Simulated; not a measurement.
# Zn_i (6-fold void) in ZnO (P6_3mc), charge 0, part 2 of 2

How does the lattice of ZnO (P6_3mc) respond to Zn_i (6-fold void) at charge 0, and which states lie at the filling edge? The model is a cell of 72 host atoms with 1 Zn put in.

Plane-wave PAW DFT, r2SCAN; relaxation and single points of a defect supercell.

So far: Starting point; Geometry, r2SCAN.

## Step 2: Geometry, r2SCAN (continued)

Level of this step: plane-wave PAW DFT, r2SCAN; relaxation of all atoms of a defect supercell; PAW set soft_1.

Step by step:

```tsv
step	energy less that of the first step (eV)	largest force component (eV/Å)
1	0.0000	8.8464
2	-4.2241	3.3832
3	-5.9065	1.2326
4	-6.2630	0.5562
5	-6.3965	0.1866
6	-6.4599	0.0897
7	-6.4627	0.0742
8	-6.4652	0.0526
9	-6.4656	0.0431
10	-6.4665	0.0075
11	-6.4665	0.0076
```

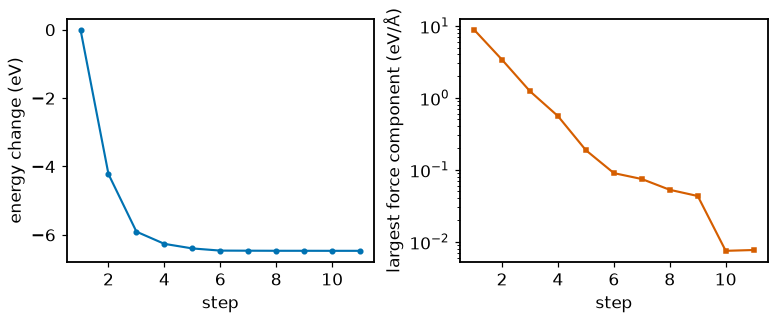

Energy and largest force along the relaxation.

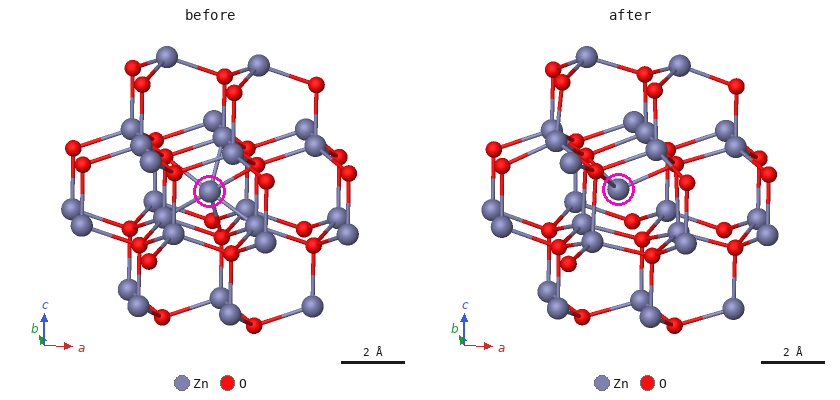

Before and after: the atoms that start within 5 Å of the centre. Zn73, which moves most, is ringed if it is among them.

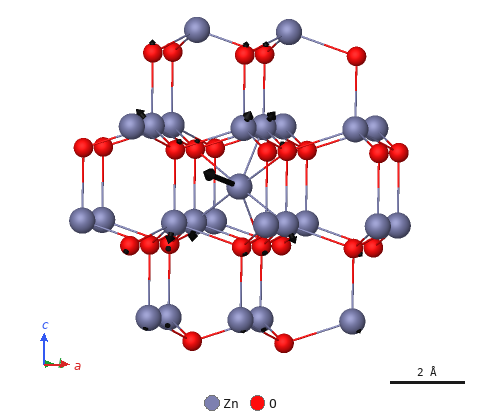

Displacements in the relaxation from the typed sites near the centre, exaggerated, the mean shift taken out; the longest in the cell stands for 0.92 Å.

The atoms that moved most (Å, from the sites as typed, ahead of the random displacement, the mean shift of all atoms taken out):

```tsv
atom	dx	dy	dz	length
Zn73	-0.006	-0.887	0.228	0.916
Zn62	0.148	-0.070	0.180	0.243
Zn38	-0.148	-0.080	0.172	0.241
Zn70	0.010	0.174	0.164	0.239
Zn33	0.000	-0.086	-0.217	0.233
Zn41	-0.075	0.065	-0.198	0.221
Zn65	0.073	0.064	-0.191	0.214
O64	0.015	0.002	0.112	0.113
```

The largest force component ends at 0.0076 eV/Å, within the tolerance of 0.02 eV/Å. The energy fell by 6.47 eV, counted from the randomly displaced start.

Neighbours of Zn73 at the end:

```tsv
atom	distance (Å)
O35	1.996
O43	2.009
O67	2.011
Zn33	2.418
Zn41	2.419
Zn65	2.423
Zn38	2.559
Zn62	2.569
Zn70	2.570
```

## Step 3: Single point on the relaxed structure

Defect states can disperse in a cell of this size, so the energy is taken again at a 2×2×2 shifted mesh, on the relaxed structure. This run also reports how far each state near the gap is spread, and the spin density at the nuclei.

The sampling is now a 2×2×2 shifted mesh.

Input file q0_M2.point/input.yaml:

```yaml
crystal:
  checkpoint: "../q0_M2.relax.run"
  host: checkpoint
basis:
  ecutwfc: 500
  xc_grid: 2
hamiltonian:
  xc: r2scan
  pseudopotentials: { kind: paw, paw: { folder: soft_1 } }
kpoints:
  mp_grid: { grid: [2, 2, 2], shift: [0.5, 0.5, 0.5] }
magnetization:
  spin_polarized: true
  initial_magnetization: 2
  spin_locking: { lock_magnetization: hard }
scf:
  occupations: { method: fermi_dirac, width: 0.01 }
  max_iter: 80
output:
  forces: true
  eigenvalues: true
  charged_corrections:
    epsilon: [5.3, 5.3, 5.34]
    static_epsilon: [10.07, 10.07, 10.93]
    defect_position: [0.719085, 0.771503, 0.345078]
  eigenstates: { localisation: true }
  populations: true
  efg: {}
  band_densities: [{ bands: [v1, v1] }, { bands: [c1, c1] }]
  write_density: true
  write_potential: true
  volumetric_format: npy
checkpoint:
  read: "../q0_M2.relax.run"
  write: "../q0_M2.point.run"
  compress: false
  write_wavefunctions: false
  write_every: 100000
```

Command:

```console
dft run input.yaml --threads 4 --pin off --max-ram 15073MiB --backend cpu --events-out ev --progress --plain --runs-dir out
```

Numbers of over 12 decimals in the logs are rounded to 6 here.

Output:

```text
[...]
crystal.checkpoint: the structure is that of <dir>, a `relax` run, at its step 11: its result, under r2scan at a charge of 0 e; 73 atoms read, 0 with a starting moment; crystal.structure_sha256 for this input is
[...]
Crystal: 73 atoms, lattice volume = 850.248 Å³
Basis set: ecut = 500 eV, 21561 PW (Γ), exchange–correlation on 144×144×160 points (8 copies of the dense FFT grid, shifted against one another)
Bands: 404, of which v1, the nominal top of the filled ones, is band 330 counted from 1 (329 counted from 0)
Symmetry: 1 space group operations
[...]
k-points: 4 of 8 (time reversal used)
[...]
Stability of the state it starts from, as read at its close in the collinear treatment: not read, because the mixer in use, unlike msr1, does not test its closes by its own steps (another_mixer); its run was given moments
Starting moments: Σ|m| = 2 μB on 73 of 73 sites; this step starts from the density that it was given
[...]
SCF iter  12: F=-143538.817223 eV  HF=-143538.817223 eV  |F-HF|=4.25e-9  |Δ(HF+E_count)|=   7.86e-9  Δρ=6.88e-7 (↑6.88e-7 ↓6.75e-7)  dr2=1.05e-8  dr2_τ=6.83e-11  dr2_m=1.25e-10  M=2.000 μB ∫|m|=2.075 μB  ethr=4.54e-12  ⟨swp⟩=6.5  Hψ=16184  notcnv=0
SCF 1 converged in 12 iterations: F = -143538.817223 eV  dr2 = 1.05e-8
[...]
this state was not tested for a lower state beside it, because the mixer in use, unlike msr1, does not test its closes by its own steps (another_mixer; see scf.mixing.algorithm and scf.lower_state_search)
SCF converged after 12 iterations
Magnetization: 2.0000 μB (331.0000 up, 329.0000 down)
Absolute magnetization: 2.1142 μB (∫|ρ↑−ρ↓|, with the PAW one-centre terms)
[...]
Per-site moments (μB) at R_I (Å): [(0.00233668, 0.807199), (0.00273875, 0.810060), (0.017162, 0.807870), [... 70 left out ...]
Free energy (F): -143538.817223 eV
[...]
Internal energy: -143538.817223 eV  (E = F + TS)
E sigma→0 (E₀):  -143538.817223 eV
Fermi energy:    9.545016 (↑ 10.328917, ↓ 8.074084) eV
[...]
--- Forces (eV/Å), atoms counted from 1 ---
  atom   1  Zn    -0.00211239    -0.00895715    -0.01164596
  atom   2  Zn    -0.01971632    -0.01274987    -0.02945374
  [... 32 atoms left out ...]
  atom  35  O     -0.03370824    -0.00544728    -0.07091058
  atom  36  O      0.00008572    -0.06698606     0.01409627
  [... 4 atoms left out ...]
  atom  41  Zn    -0.01439233     0.01581976    -0.01124511
  [... 1 atom left out ...]
  atom  43  O      0.03940080     0.01057809    -0.03523546
  [... 16 atoms left out ...]
  atom  60  O     -0.01808004    -0.00552141     0.04169844
  [... 4 atoms left out ...]
  atom  65  Zn    -0.01107008    -0.01005969    -0.05241264
  [... 1 atom left out ...]
  atom  67  O     -0.00336456     0.07633733    -0.01161878
  atom  68  O      0.04410890    -0.00251781     0.06527992
  [... 1 atom left out ...]
  atom  70  Zn    -0.03929014    -0.01444474     0.03202018
  [... 2 atoms left out ...]
  atom  73  Zn    -0.01202802    -0.00696628     0.00958572
  max |Σ_I F_I| component: 3.53e-3 eV/Å
--- PAW observables at the nuclei: V_zz in 10²¹ V/m², potentials from the cell's mean, atoms counted from 1 ---
  [... 68 lines on atoms farther from the defect left out ...]
  atom  35  O  V_zz =    +3.029044   η = 0.4922   by run symmetry: allowed
            electrostatic potential = -623.989764 V   contact ρ = 2157.411444 e/Å³   contact ρ_s (e/Å³): all electrons +1.466281, valence +1.507216
  atom  36  O  V_zz =    +1.305145   η = 0.3787   by run symmetry: allowed
[...]
atom  41  Zn V_zz =    +8.269583   η = 0.6060   by run symmetry: allowed
[...]
atom  43  O  V_zz =    +3.019547   η = 0.3147   by run symmetry: allowed
[...]
atom  60  O  V_zz =    +1.167505   η = 0.4046   by run symmetry: allowed
[...]
atom  65  Zn V_zz =    +7.808240   η = 0.6696   by run symmetry: allowed
[...]
atom  67  O  V_zz =    +2.874391   η = 0.3719   by run symmetry: allowed
[...]
atom  68  O  V_zz =    +1.279083   η = 0.3121   by run symmetry: allowed
[...]
atom  70  Zn V_zz =    -6.424290   η = 0.7143   by run symmetry: allowed
[...]
atom  73  Zn V_zz =    +2.889306   η = 0.1888   by run symmetry: allowed
[...]
--- Band table (eV; the first three rows and the last of 8) ---
[...]
[... further k-points left out ...]
--- Löwdin populations: 73 sites ---
  site symbol       q [e]    m [muB]
     0     Zn     10.5341     0.0220
     1     Zn     10.5351     0.0224
  [... 32 atoms left out ...]
    34      O      7.3128     0.0586
    35      O      7.3060     0.0583
  [... 4 atoms left out ...]
    40     Zn     10.5974     0.0461
  [... 1 atom left out ...]
    42      O      7.3127     0.0600
  [... 16 atoms left out ...]
    59      O      7.3073     0.0611
  [... 4 atoms left out ...]
    64     Zn     10.6077     0.0549
  [... 1 atom left out ...]
    66      O      7.3121     0.0578
    67      O      7.3068     0.0580
  [... 1 atom left out ...]
    69     Zn     10.5695     0.0261
  [... 2 atoms left out ...]
    72     Zn     10.8445     0.2447
  spilling = 0.009327 (of n_electrons = 660.000000)
--- Band densities, each state counted as filled ---
  window                                       electrons  max residual (eV)  cut levels
  bands: [v1, v1]                    1.000000 + 1.000000             1.8e-4           0
  bands: [c1, c1]                    1.000000 + 1.000000             1.8e-4           0
```

Elapsed: 8.7 min, on 4 threads of Arm Neoverse V2, shared host; peak memory 8.4 GiB.

Reading the cycles: dr2 is the Hartree energy of the density residual (eV), the measure of convergence; HF is the Harris–Foulkes estimate of the energy, which meets the free energy F at convergence.

Under r2SCAN at a 2×2×2 shifted mesh the largest force component on this structure is 0.08 eV/Å.

States next to the filling edge at the first k-point, on the run's own zero (eigenstates.tsv). The participation number counts the atoms that a state is spread over, of 73; bands count from 0.

```tsv
spin	band	energy (eV)	occupation	participation	largest share on	share
down	323	6.704	1.00	54.6	O56	0.05
down	324	6.768	1.00	47.9	O31	0.04
down	325	6.784	1.00	48.9	O71	0.05
down	326	6.788	1.00	53.8	O55	0.04
down	327	6.915	1.00	55.1	O4	0.03
down	328	7.007	1.00	50.7	O7	0.04
down	329	9.549	0.00	49.5	Zn73	0.07
down	330	10.275	0.00	46.6	Zn73	0.07
down	331	10.647	0.00	60.3	Zn46	0.03
down	332	10.840	0.00	63.6	Zn38	0.03
down	333	11.351	0.00	55.5	Zn73	0.04
up	325	6.753	1.00	50.5	O47	0.05
up	326	6.756	1.00	50.2	O63	0.05
up	327	6.881	1.00	54.3	O4	0.03
up	328	6.976	1.00	49.5	O7	0.04
up	329	9.290	1.00	28.4	Zn73	0.12
up	330	10.068	1.00	52.8	Zn73	0.06
up	331	10.585	0.00	60.5	Zn46	0.03
up	332	10.754	0.00	61.1	Zn38	0.03
up	333	11.221	0.00	55.9	Zn73	0.04
up	334	11.524	0.00	59.5	O23	0.03
up	335	11.780	0.00	43.4	Zn73	0.08
```

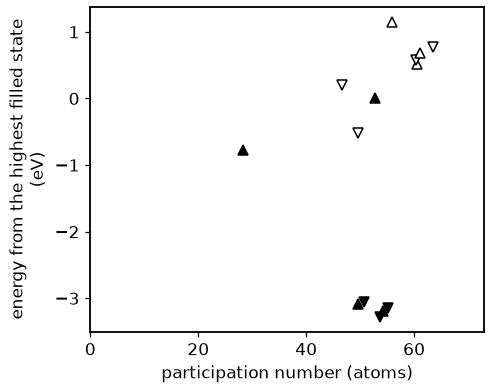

States next to the filling edge at the first k-point: energy against spread. Filled marks are occupied, open marks empty; triangles up and down are the spins.

Under r2SCAN at the first k-point of a 2×2×2 shifted mesh, the highest filled state is spin up, spread over 53 of 73 atoms, and the lowest empty one, 0.52 eV below it, is spin down, spread over 50 of 73 atoms.

Valence electrons by atom (Löwdin), nearest atoms first, with the excess over far atoms of the same element, which can also hold differences between inequivalent host sites (the log counts sites from 0):

```tsv
atom	distance from the centre (Å)	electrons	excess
Zn73	0.91	10.844	0.310
O67	1.90	7.312	-0.009
O43	1.90	7.313	-0.008
O68	1.98	7.307	-0.014
Zn65	2.07	10.608	0.073
Zn41	2.07	10.597	0.063
Zn70	2.12	10.569	0.035
O35	2.90	7.313	-0.008
```

The largest moments in the atoms' spheres: O60 0.07, O36 0.06, O68 0.06, O43 0.06, O35 0.06, O67 0.06 μB.

Isotropic hyperfine couplings from the contact spin densities (Fermi contact term with core polarisation, no dipolar part), the largest:

```tsv
atom	isotope	distance from the centre (Å)	contact spin density (e/Å³)	A (MHz)
Zn73	67Zn	0.91	16.0	332.5
O36	17O	2.96	1.54	-69.1
O67	17O	1.90	1.53	-68.9
O68	17O	1.98	1.48	-66.4
O35	17O	2.90	1.47	-65.9
O60	17O	2.97	1.41	-63.3
O43	17O	1.90	1.33	-59.7
Zn33	67Zn	3.08	2.36	48.9
Zn65	67Zn	2.07	2.27	47.1
Zn41	67Zn	2.07	1.88	39.0
```

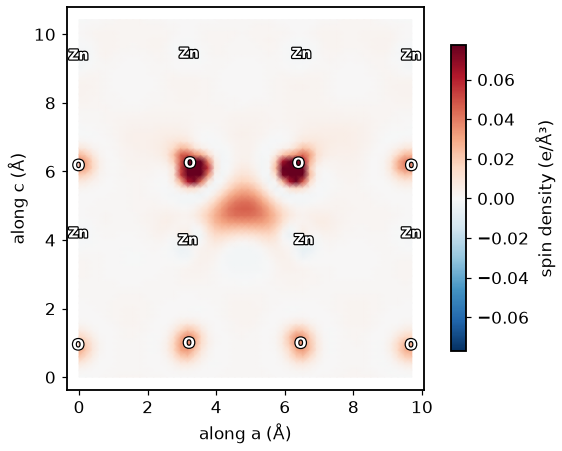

Spin density in the ac plane at fractional y = 0.772, through the centre, with atoms of Zn and O within 0.45 Å of it.

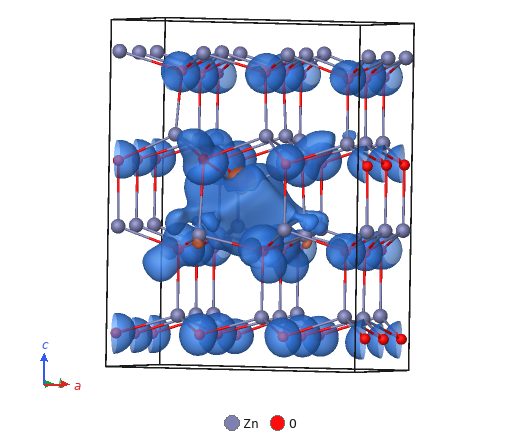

Surfaces of spin density = ±0.0058 e/Å³, which hold about 50 % of the integral of its size. The two colours are the two signs.

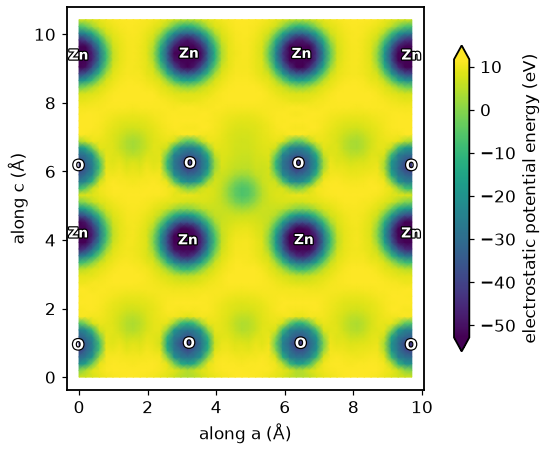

Electrostatic potential energy in the ac plane at fractional y = 0.772, through the centre, with atoms of Zn and O within 0.45 Å of it. With pseudopotentials it is smooth inside the atoms' cores, unlike the true potential.

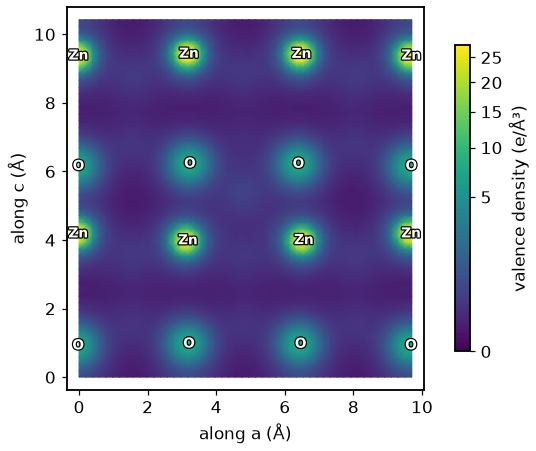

Valence density in the ac plane at fractional y = 0.772, through the centre, with atoms of Zn and O within 0.45 Å of it. It is the smooth field of the valence electrons, not physical close to the nuclei. The colour scale is stretched toward low values.

From the caveats of place-levels on the r2SCAN run of this state at a 2×2×2 shifted mesh, each cut to its opening words:

- charge 0 (2 μB): its alignment with the host at atomic sites is doubtful: the mean over the far sites moves by -0.0704 eV from their farther parts to their nearer, more than [...]
- charge 0 (2 μB): its displacements don't fall off away from the defect: farther atoms stand 0.035 Å off the host's places
- charge 0 (2 μB): its moments are held at its close (magnetization.spin_locking), by a field of 0.531 eV a Bohr magneton, and its energy and levels are of the state that this [...]
- charge 0 (2 μB): flagged: stability check not made

## Step 4: Summary of results

| Quantity | Value |
| --- | --- |
| charge | 0 |
| total moment | 2.00 μB, locked in the input |
| energy over the lowest state of this charge, uncorrected | 0.91 eV |
| energy gained in the first finished relaxation of this state as set up | 6.47 eV, from the start as set up |
| largest displacement from the places given at the start | 0.92 Å |
| neighbours of Zn73 | O 2.00, O 2.01, O 2.01, Zn 2.42, Zn 2.42, Zn 2.42 Å |
| highest filled state at the first k-point | spin up, spread over 53 of 73 atoms |
| lowest empty state at the first k-point | 0.52 eV below it, spin down, spread over 50 of 73 atoms |

In words: At charge 0 the cell relaxes by 6.47 eV from its start (a figure that depends in part on that start) in its first finished relaxation; after the last one (r2SCAN) atoms stand up to 0.92 Å from the places given at the start; at the first k-point the highest filled state is spread over 53 of 73 atoms and the lowest empty one lies 0.52 eV below it. place-levels (r2SCAN) holds charge 0 at 0 μB (lowest) and 2 μB (0.91 eV over the lowest), and puts (+1/0) at 1.46 eV (with band filling) and (0/−1) at 2.20 eV (with band filling) above the valence top, with a gap of 1.23 eV. Another run of this charge, with another spin or start, lies 0.91 eV lower under r2SCAN at a 2×2×2 shifted mesh, so this is not the ground state. The energy fell by 6.466 eV from the randomly displaced start; against the sites as typed, Zn73 ends farthest off, by 0.92 Å, once the mean shift is taken out. Zn73 ends 0.91 Å from where it was put, so the defect's name tells the start alone. Under r2SCAN the spin or a carrier reads as spread out; as far as it is, those hyperfine couplings shrink as the cell grows and aren't those of a centre alone. What this leaves open: r2SCAN makes the gap too small and tends to spread out bound carriers.

[Logs are printed without paths, hosts, clocks, repeated set-up lines and the standing remarks that a program may print on its own settings, such as how far it seeks lower states.]

[Hosts, paths, dates, database ids (printed as entryN), source tags and the programs' standing remarks are cut or masked in the printed files.]

[A defect's name tells the site on which it was built; relaxed atoms can leave that site.]

[For some hosts the program warned that the k-mesh of the response run may be too coarse for force constants and the static dielectric constant; such warnings are not shown here.]
